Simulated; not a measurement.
# RaF2: what the settings do to the optical spectrum, part 2 of 2

How far do the settings move the optical read-outs of RaF2? The cell comes from an older database entry, whose edges can differ from later determinations, mostly by under a per cent.

unnamed code; DFT, PBE, plane-wave PAW, default files, scalar-relativistic, independent-particle optical response without local fields.

So far, electronic dielectric constant ε∞, mean over x, y and z (by symmetry where fewer were run): step 2 (spectrum, PBE, no local fields) 2.60; step 5 (static response with local fields, r2SCAN) 2.31.

The database entry behind the starting cell is an old determination (1936), so it need not match the best structure at ambient conditions.

### 7. Hybrid HSE06

A hybrid functional mixes in exact exchange, which opens the gap towards quasiparticle values at a higher cost.

This step: DFT, HSE06, plane-wave PAW, default files, scalar-relativistic, independent-particle optical response without local fields (unnamed code).

input.yaml reads:

```yaml
crystal:
  lattice:
    - [0.0, 3.184, 3.184]
    - [3.184, 0.0, 3.184]
    - [3.184, 3.184, 0.0]
  atoms:
    - { symbol: Ra, position: [0.0, 0.0, 0.0] }
    - { symbol: F, position: [0.75, 0.75, 0.75] }
    - { symbol: F, position: [0.25, 0.25, 0.25] }
kpoints:
  mp_grid: { grid: [5, 5, 5] }
scf:
  occupations: { method: fixed }
  n_extra_bands: 14
hamiltonian:
  xc: hse06
  pseudopotentials: { kind: paw }
output:
  optics:
    e_range: [0, 12]
    de: 0.05
    sigma: 0.2
    nscf_kmesh: { grid: [6, 6, 6] }
    bands: scf
```

Command:

```bash
$ dft run input.yaml --threads 4 --pin off --max-ram 8192MiB --backend cpu --events-out ev --progress --plain --runs-dir out
```

Numbers of over 12 decimals in the logs are rounded to 6 here.

What it wrote:

```text
scf.n_extra_bands = 14 over 17 filled bands (N_el = 34.0): the run solves 31 bands
Engine: dft, x86_64-unknown-linux-gnu
Pseudopotentials: kind: paw
Pseudopotential: Ra, paw, valence charge 20, recommended cutoff 540 eV (normal), Ra.paw
Pseudopotential: F, paw, valence charge 7, recommended cutoff 420 eV (normal), F.paw
Functional definition: HSE06
  parameter a = 0.25
  parameter omega = 0.11/bohr
  exchange = pbe_x - a*pbe_x_sr(omega) + a*exact_x_sr(omega)
  correlation = pbe_c
davidson cushion auto → on  (no smearing: the cushion is to keep the highest requested band from converging to the state above it; pin scf.eigensolver.cushion to override)
Crystal: 3 atoms, lattice volume = 64.558 Å³
Basis set: ecut = 540 eV, 1837 PW (Γ)
Bands: 31, of which v1, the nominal top of the filled ones, is band 17 counted from 1 (16 counted from 0)
Symmetry: 48 space group operations
Space group: Fm-3m (ITA 225), of the structure as read, at distance tolerance 4.0e-5 Å
k-points: 10 of 125
Non-local potential: Ra, projectors of the file, l = 0: 3, l = 1: 3, l = 2: 3, l = 3: 3
Non-local potential: F, projectors of the file, l = 0: 2, l = 1: 2, l = 2: 1
PAW form: soft (Blöchl's): semilocal exchange-correlation on the pseudo side does not see the compensation charge
PAW frozen core: Ra, regenerated for the run's functional, and the local potential with it (the file was generated under x = pbe(κ = 0.804, μ = 0.219515), c = pbe(β = 0.066725))
PAW frozen core: F, regenerated for the run's functional, and the local potential with it (the file was generated under x = pbe(κ = 0.804, μ = 0.219515), c = pbe(β = 0.066725))
PAW one-centre angular grid: Ra, 590 points (default); XC on 64 Gauss nodes
PAW one-centre angular grid: F, 110 points (default); XC on 64 Gauss nodes
Initial density: superposition of atomic densities (chi_scale 0.1, normalization cell, long waves kept (reshape's long-wave potential 0.00 eV rms))
Initial wavefunctions: pseudopotential atomic-orbital guess
Functional: x = pbe(κ = 0.804, μ = 0.219515), c = pbe(β = 0.066725), warm-up for x = pbe(κ = 0.804, μ = 0.219515) + 0.25 (exact − pbe) at short range (hse, ω = 0.207870 Å⁻¹), c = pbe(β = 0.066725); HSE06 as pw.x's `hse` composes it (authors' and Libxc's form: `xc: wpbeh`)
SCF iter   1: F=—  HF=-16988.366819 eV  |F-HF|=—  |Δ(HF+E_count)|=         —  Δρ=2.18e-1  dr2=2.91e1  ethr=1.00e-1  ⟨swp⟩=6.3  Hψ=1308  notcnv=0
preconditioner: auto → none  [insulator: Δε(μ)=2.535 eV  Ē_g=14.631 eV  n_scr=14 (ndim 8)  ℏωp=21.7 eV  f_vac=0.027]
SCF iter   2: F=—  HF=-16984.908273 eV  |F-HF|=—  |Δ(HF+E_count)|=    3.46e0  Δρ=1.81e-1  dr2=1.35e1  ethr=8.57e-2  ⟨swp⟩=3.0  Hψ=903  notcnv=0
iter 3 solved again at ethr=1.47e-3 eV; its pass at ethr=3.97e-2 eV (dr2=5.01e-1 eV) is discarded
SCF iter   3: F=—  HF=-16980.754832 eV  |F-HF|=—  |Δ(HF+E_count)|=    4.15e0  Δρ=2.78e-2  dr2=4.60e-1  ethr=1.47e-3  ⟨swp⟩=3.0  Hψ=1465  notcnv=0
[...]
SCF iter   2: F=—  HF=-16982.681775 eV  |F-HF|=—  |Δ(HF+E_count)|=   1.25e-2  Δρ=4.38e-3  dr2=1.83e-2  ethr=1.95e-5  ⟨swp⟩=3.2  Hψ=879  notcnv=0
SCF iter   3: F=—  HF=-16982.677413 eV  |F-HF|=—  |Δ(HF+E_count)|=   4.36e-3  Δρ=1.08e-3  dr2=1.44e-3  ethr=1.95e-5  ⟨swp⟩=3.6  Hψ=910  notcnv=0
SCF iter   4: F=—  HF=-16982.683981 eV  |F-HF|=—  |Δ(HF+E_count)|=   6.57e-3  Δρ=3.82e-4  dr2=8.44e-5  ethr=2.24e-6  ⟨swp⟩=4.1  Hψ=959  notcnv=0
[...]
SCF iter   7: F=-16982.684054 eV  HF=-16982.684054 eV  |F-HF|=8.73e-8  |Δ(HF+E_count)|=   6.44e-6  Δρ=1.58e-5  dr2=8.59e-7  ethr=2.75e-9  ⟨swp⟩=4.0  Hψ=1064  notcnv=0
SCF 2 stopped early in 7 iterations: F = -16982.684054 eV  dr2 = 8.59e-7
hybrid outer 1: dexx = +7.560e-3 eV, tail = 9.64e-6 eV
Exchange kernel: α = 0.2500, screened, ω = 0.2079 Å⁻¹, Wigner–Seitz truncation, v(0) = 1046.2111 eV·Å³, q-mesh 5×5×5, nearest image of the exchange supercell L = 22.51 Å, pair-density grid 24×24×24, without the augmentation charges, whose exchange is taken in its separable form by FFT convolution over the k-point mesh (sized by the pseudopotential files, 30×30×30 at the most), smooth part of the exact exchange by density-matrix convolution
Frozen-core exchange: fock
SCF iter   1: F=—  HF=-16982.684210 eV  |F-HF|=—  |Δ(HF+E_count)|=         —  Δρ=4.31e-5  dr2=7.89e-7  ethr=1.42e-7  ⟨swp⟩=3.2  Hψ=794  notcnv=0
preconditioner: auto → none  [insulator: Δε(μ)=7.962 eV  Ē_g=20.965 eV  n_scr=14 (ndim 8)  ℏωp=21.7 eV  f_vac=0.181]
SCF iter   2: F=—  HF=-16982.684210 eV  |F-HF|=—  |Δ(HF+E_count)|=   6.51e-8  Δρ=1.79e-5  dr2=1.54e-7  ethr=1.75e-9  ⟨swp⟩=3.5  Hψ=910  notcnv=0
iter 3 solved again at ethr=2.74e-11 eV; its pass at ethr=4.22e-10 eV (dr2=9.32e-9 eV) is discarded
SCF iter   3: F=—  HF=-16982.684210 eV  |F-HF|=—  |Δ(HF+E_count)|=   2.59e-8  Δρ=4.83e-6  dr2=2.05e-8  ethr=2.74e-11  ⟨swp⟩=2.5  Hψ=1474  notcnv=0
SCF iter   4: F=—  HF=-16982.684210 eV  |F-HF|=—  |Δ(HF+E_count)|=   5.67e-8  Δρ=1.51e-6  dr2=4.65e-10  ethr=2.72e-11  ⟨swp⟩=4.3  Hψ=997  notcnv=0
SCF iter   5: F=—  HF=-16982.684210 eV  |F-HF|=—  |Δ(HF+E_count)|=  4.11e-10  Δρ=4.26e-7  dr2=1.04e-10  ethr=1.34e-12 (applied; sched 1.13e-12)  ⟨swp⟩=4.2  Hψ=1016  notcnv=0
SCF iter   6: F=-16982.684210 eV  HF=-16982.684210 eV  |F-HF|=3.64e-12  |Δ(HF+E_count)|=  2.18e-11  Δρ=5.56e-8  dr2=2.30e-12  ethr=1.00e-12  ⟨swp⟩=2.0  Hψ=690  notcnv=0
SCF 3 converged in 6 iterations: F = -16982.684210 eV  dr2 = 2.30e-12
hybrid outer 2: dexx = +1.045e-7 eV, tail = 2.40e-9 eV, Δε = 9.73e-4 eV (about 1.78e-5 eV left of the loop's levels)
Exchange kernel: α = 0.2500, screened, ω = 0.2079 Å⁻¹, Wigner–Seitz truncation, v(0) = 1046.2111 eV·Å³, q-mesh 5×5×5, nearest image of the exchange supercell L = 22.51 Å, pair-density grid 24×24×24, without the augmentation charges, whose exchange is taken in its separable form by FFT convolution over the k-point mesh (sized by the pseudopotential files, 30×30×30 at the most), smooth part of the exact exchange by density-matrix convolution
Frozen-core exchange: fock
[...]
SCF 4 converged in 2 iterations: F = -16982.684210 eV  dr2 = 2.70e-12
hybrid outer 3: dexx = +5.014e-11 eV, tail = 1.46e-11 eV, Δε = 4.10e-5 eV (about 3.37e-6 eV left of the loop's levels)
NSCF: frozen V_eff on 16 k-points
Exchange-term sweep: 0 of 16 (spin, k) points
Exchange-term sweep: 1 of 16 (spin, k) points
Exchange-term sweep: 2 of 16 (spin, k) points
Exchange-term sweep: 3 of 16 (spin, k) points
Exchange-term sweep: 4 of 16 (spin, k) points
```

Run time: 20 min. Hardware: 4 threads of Intel Xeon Platinum 8488C (Sapphire Rapids), shared host; peak memory 6.3 GiB.

The run was cut off at the time limit after its SCF cycle had converged; no result of it is taken.

### 8. Runs side by side

Missteps, static runs and runs along another axis are left out of this table.

Times are for 4 threads of Intel Xeon Platinum 8488C (Sapphire Rapids), shared host. The runs compared:

| no. | run | main peak of Im epsilon, first axis (eV) | electronic dielectric constant ε∞, mean over x, y and z (by symmetry where fewer were run) | absorption onset, first axis (α over 10⁴ cm⁻¹, or the direct gap if that lies higher) (eV) | least direct gap on the mesh (eV) | time | memory (GiB) |
| --- | --- | --- | --- | --- | --- | --- | --- |
| 1 | spectrum | 9.975 | 2.601 | 6.234 | 6.234 | 8.8 s | 0.94 |
| 2 | functional LDA | 9.817 | 2.669 | 5.895 | 5.895 | 9.3 s | 0.94 |
| 3 | functional r2SCAN | 14.68 | 2.452 | 6.825 | 6.825 | 14 s | 1.1 |
| 4 | spin-orbit coupling | 13.16 | 2.610 | 6.140 | 6.130 | 68 s | 2.2 |

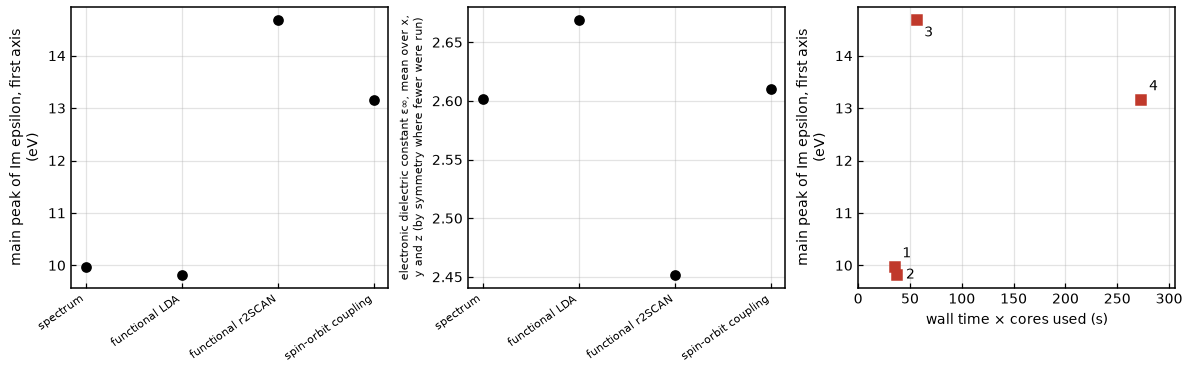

The series as plots; the last panel sets the first result against cost, with the runs numbered as in the table.

### 9. What came out

```yaml
electronic_dielectric_constant_eps_infinity_mean_over_x_y_and_z_by_symmetry_where_fewer_were_run_independent_particles: 2.60
absorption_onset_first_axis_alpha_over_1e4_cm_minus1_or_the_direct_gap_if_that_lies_higher: 6.23 eV
main_peak_of_im_epsilon_first_axis: 9.97 eV
electronic_dielectric_constant_eps_infinity_mean_over_x_y_and_z_by_symmetry_where_fewer_were_run_static_response_with_local_fields_r2scan: 2.31
```

In words: ε∞ moves most in “functional r2SCAN” (-6 %) and “functional LDA” (+3 %). It changes by under 1 % in “spin-orbit coupling”. Absorption passes 10⁴ cm⁻¹ from the direct gap on, 6.23 eV, in the ultraviolet, so the visible is passed. In the base spectrum excitons and phonon-assisted transitions are missing, and so are local fields; PBE gaps are as a rule too small, which pulls the onset down and ε∞ up. In the base run ε includes the program's bounded estimate of what the bands above those summed add. Spin-orbit coupling is left out of the base run although heavy atoms are present. Besides steps told in other documents, this task had 1 step that ran out of time; those not told in a step above aren't shown.

[Logs are printed without paths, hosts, clocks, repeated set-up lines and the standing remarks that a program may print on its own settings, such as how far it seeks lower states.]

[Hosts, paths, dates, database ids (printed as entryN), source tags and the programs' standing remarks are cut or masked in the printed files.]
